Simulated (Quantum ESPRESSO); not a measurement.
# Bands of WO₃ along high-symmetry lines

WO₃, cubic, space group Pm3̄m (No. 221); a = 3.806 Å. The bands below were taken from a PBEsol calculation by Quantum ESPRESSO (a plane-wave cutoff of 980 eV). Dots are the computed points. Zero is the top of the valence band.

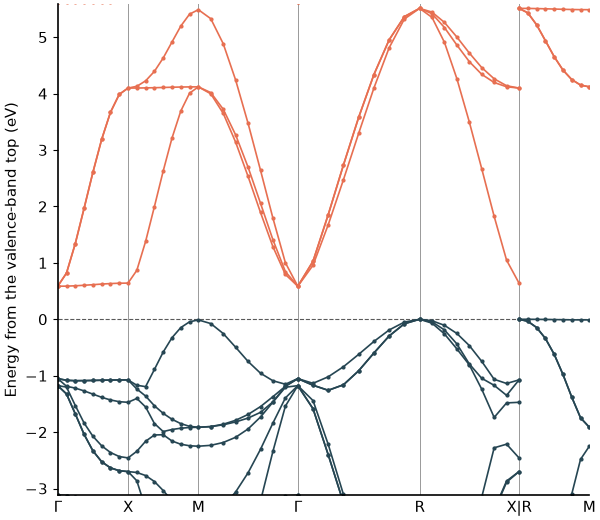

## Exercises

1. Where on the path does the valence band peak?
2. Where does the lowest empty state lie?
3. Is the gap on this path direct, and how large is it?

## Answers

1. At R. Another maximum, at M, lies only 12 meV lower.
2. At Γ.
3. Indirect, 0.59 eV; the smallest vertical gap is 1.64 eV.

Spin–orbit coupling is left out; with W in the crystal it would split and shift some of these bands, gaps included. Whether WO₃ takes this structure at room conditions isn't tested here.

Measured cost of this study's runs, whether or not they are used above (Quantum ESPRESSO's pw.x, PBEsol, WO3, 4 atoms, cutoff 72 Ry), all on 4 MPI ranks of Arm Neoverse V1, shared host:

| run | k-mesh | wall time |
| --- | --- | --- |
| SCF | 6×6×6 | 8.4 s |
| bands at fixed density | – | 5.2 s |

Each time is that of one step. Some steps read the files of earlier runs, which need not all be listed here.

[This study's Quantum ESPRESSO runs used version 7.5.]
